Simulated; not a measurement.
# Run report: C, field-gradient calculation

C (Fmmm, 2 atoms in the cell), computed with DFT, PBEsol, PAW with the program's default frozen-core files, scalar-relativistic, no spin polarisation.

The structure derives from an entry of the Crystallography Open Database. It belongs to a series of runs on one base structure; here: equal xx and yy strain of +3 %, PAW files. Figures and captions count atoms from 1; the log counts them from 0 in places.

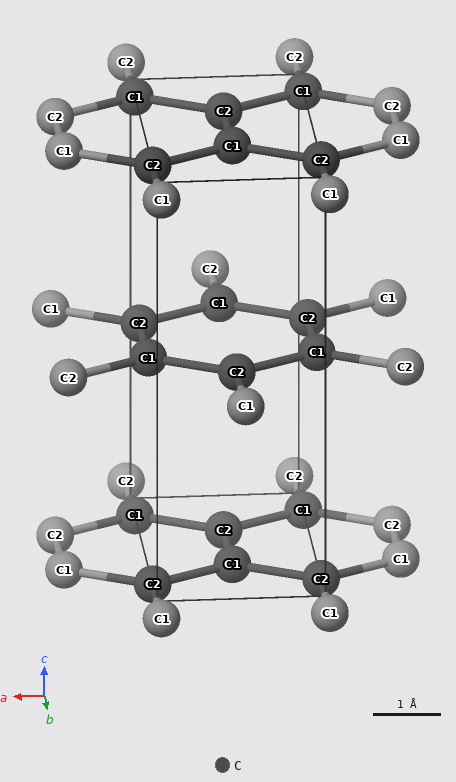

Fig. 1: The structure (ball-and-stick view of the cell 4 times as large as that of the calculation, set on its symmetry axes, seen at an oblique angle; neighbours outside the cell are drawn fainter; atoms are numbered from 1 in the order of the input).

**Input file**
```yaml
crystal:
  lattice:
    - [0.0, 2.19081, 3.348]
    - [1.26484, 0.0, 3.348]
    - [1.26484, 2.19081, 0.0]
  atoms:
    - { symbol: C, position: [0.16667, 0.83333, 0.16667] }
    - { symbol: C, position: [0.83333, 0.16667, 0.83333] }
kpoints:
  mp_grid: { grid: [18, 18, 18] }
scf:
  occupations: { method: fermi_dirac, width: 0.05 }
hamiltonian:
  xc: pbesol
  pseudopotentials: { kind: paw }
output:
  forces: true
  stress: true
  eigenvalues: true
  efg: { contact_densities: true }
```

Run as:
```bash
dft run input.yaml --threads 1 --pin off --max-ram 3072MiB --backend cpu --events-out ev --progress --plain --runs-dir out
```

**Output**
```
Engine: dft, x86_64-unknown-linux-gnu
Pseudopotentials: kind: paw
Pseudopotential: C, paw, valence charge 4, recommended cutoff 420 eV (normal), C.paw
Functional definition: PBEsol
  exchange = pbesol_x
  correlation = pbesol_c
Crystal: 2 atoms, lattice volume = 18.555 Å³
Basis set: ecut = 420 eV, 353 PW (Γ), exchange–correlation on 54×48×36 points (8 copies of the dense FFT grid, shifted against one another)
Bands: 8, of which v1, the nominal top of the filled ones, is band 4 counted from 1 (3 counted from 0)
Symmetry: 8 space group operations
Space group: Fmmm (ITA 69), of the structure as read, at distance tolerance 2.6e-5 Å
k-points: 865 of 5832
Non-local potential: C, projectors of the file, l = 0: 2, l = 1: 2, l = 2: 1
PAW form: soft (Blöchl's): semilocal exchange-correlation on the pseudo side does not see the compensation charge
PAW frozen core: C, regenerated for the run's functional, and the local potential with it (the file was generated under x = pbe(κ = 0.804, μ = 0.2195149727645171), c = pbe(β = 0.06672455060314922))
PAW one-centre angular grid: C, 110 points (default); XC on 64 Gauss nodes
Initial density: superposition of atomic densities (neutral atoms: chi_scale 0, normalization atom), corrected by the library's trained network
Initial wavefunctions: pseudopotential atomic-orbital guess
Functional: x = pbesol(κ = 0.804, μ = 0.12345679012345678), c = pbesol(β = 0.046)
SCF iter   1: F=—  HF=-493.265122 eV  |F-HF|=—  |Δ(HF+E_count)|=         —  Δρ=3.94e-3  dr2=1.85e-3  ethr=1.77e-3  ⟨swp⟩=4.4  Hψ=44855  notcnv=0
preconditioner: auto → none  [metal: Δε(μ)=0.084 eV  Ē_g=17.586 eV  σ=0.050 eV  W_gap=0.39  n_scr=2 (ndim 8)  ℏωp=24.4 eV  f_vac=0.003  D(μ)=0.03/eV (n_scr^D=0)  sad-step TF]
SCF iter   2: F=—  HF=-493.265293 eV  |F-HF|=—  |Δ(HF+E_count)|=   1.71e-4  Δρ=2.29e-3  dr2=6.59e-4  ethr=2.31e-5  ⟨swp⟩=2.0  Hψ=16891  notcnv=0
SCF iter   3: F=—  HF=-493.265364 eV  |F-HF|=—  |Δ(HF+E_count)|=   7.15e-5  Δρ=4.83e-4  dr2=6.73e-5  ethr=8.24e-6  ⟨swp⟩=2.8  Hψ=11327  notcnv=0
SCF iter   4: F=—  HF=-493.265353 eV  |F-HF|=—  |Δ(HF+E_count)|=   1.11e-5  Δρ=2.56e-4  dr2=1.52e-5  ethr=8.41e-7  ⟨swp⟩=1.9  Hψ=8660  notcnv=0
SCF iter   5: F=—  HF=-493.265350 eV  |F-HF|=—  |Δ(HF+E_count)|=   2.80e-6  Δρ=5.53e-5  dr2=5.80e-7  ethr=1.90e-7  ⟨swp⟩=2.1  Hψ=10110  notcnv=0
SCF iter   6: F=-493.265350 eV  HF=-493.265350 eV  |F-HF|=3.45e-8  |Δ(HF+E_count)|=   2.53e-7  Δρ=1.67e-5  dr2=5.12e-8  ethr=1.25e-9  ⟨swp⟩=5.9  Hψ=36042  notcnv=0
SCF 1 converged in 6 iterations: F = -493.265350 eV  dr2 = 5.12e-8
  greatest PAW one-centre occupation: 0.655 electrons in one spin orbital (limit 2), on the C atom at site 1 (counted from 0), in its partial waves of l = 0
```

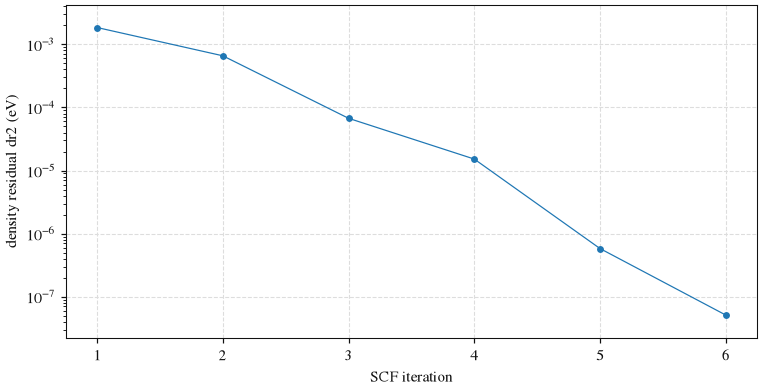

Fig. 2: Convergence of the self-consistent field: density residual dr2 against the SCF iteration. The residual falls at every step.

```
SCF converged after 6 iterations
Free energy (F): -493.265350 eV
Harris-Foulkes:  -493.265350 eV  (|F-HF|=3.45e-8)
Internal energy: -493.265120 eV  (E = F + TS)
E sigma→0 (E₀):  -493.265235 eV
Entropy (-TS):   -0.000230 eV (-0.115 meV/atom)
Fermi energy:    6.353843 eV
--- Per-component energies (eV) ---
  E_band       = -19.706493
  E_kinetic    = 176.805904
  E_local      = -293.160474  (includes V_loc(G=0)·N_el)
  E_nonlocal   = 53.645266
  E_hartree    = 86.475451
  E_xc         = -93.897254
  E_vxc        = -116.643012  (∫ρ·V_xc dr)
  E_paw        = -190.470122  (= ΣΔE_a)
  E_vpaw       = -13.301511  (= ΣTr[D̂ρ^β])
  E_aug_tail   = 0.000014  (compensation charges beyond the density's cutoff)
  E_ewald      = -232.706107
  E_core_change = 0.042201  (= ΣΔE_core)
  E_smearing   = -0.000230  (= −TS)
  E_closure    = -0.000000  (closes the sum)
  Σ components = -493.265350   (vs F -493.265350, Δ=0.00e0)
--- Forces (eV/Å), atoms counted from 1 ---
  atom   1  C      0.00000000     0.00439995     0.00000000
  atom   2  C      0.00000000    -0.00439995    -0.00000000
  max |Σ_I F_I| component: 0.00e0 eV/Å
--- Stress (GPa, compression-positive) ---
      -31.648579      -0.000000      -0.000000
       -0.000000     -32.202025      -0.000000
       -0.000000      -0.000000       1.842112
  P = ⅓ Tr σ = -20.6695 GPa (-206.695 kbar)
--- PAW observables at the nuclei: V_zz in 10²¹ V/m², potentials from the cell's mean, atoms counted from 1 ---
  atom   1  C  V_zz =    +2.001500   η = 0.0018   by run symmetry: allowed
            electrostatic potential = -411.571100 V   contact ρ = 859.774352 e/Å³
  atom   2  C  V_zz =    +2.001500   η = 0.0018   by run symmetry: allowed
            electrostatic potential = -411.571100 V   contact ρ = 859.774352 e/Å³
--- Band table (eV; the first three rows and the last of 865) ---
  k-point 0: bands = ["-12.6603", "0.3453", "3.3476", "3.3785", "10.7195", "14.1669", "14.2509", "16.8361"]
  k-point 1: bands = ["-12.5876", "0.4035", "3.0822", "3.2109", "10.8434", "14.2479", "14.4870", "16.5909"]
  k-point 2: bands = ["-12.3701", "0.5789", "2.2961", "2.8227", "11.2125", "14.2455", "15.3055", "15.8951"]
  k-point 864: bands = ["-12.3338", "-1.7513", "3.3341", "3.3637", "14.1300", "14.2063", "16.9849", "16.9918"]
```

**Results in brief**

- outcome: converged
- space group (tolerance 0.01 Å): Fmmm (69)
- electrons treated: 8
- free energy: −493.2653 eV
- Fermi energy: 6.354 eV
- pressure: −20.67 GPa
- field gradient V_zz (10²¹ V/m²): C 2.00, C 2.00
- largest force (length of the vector): 0.004 eV/Å
- hardware: 1 thread of Intel Xeon (Sapphire Rapids), 64 GiB of memory available, shared host
- wall time: 6 s
- peak memory: 0.46 GiB
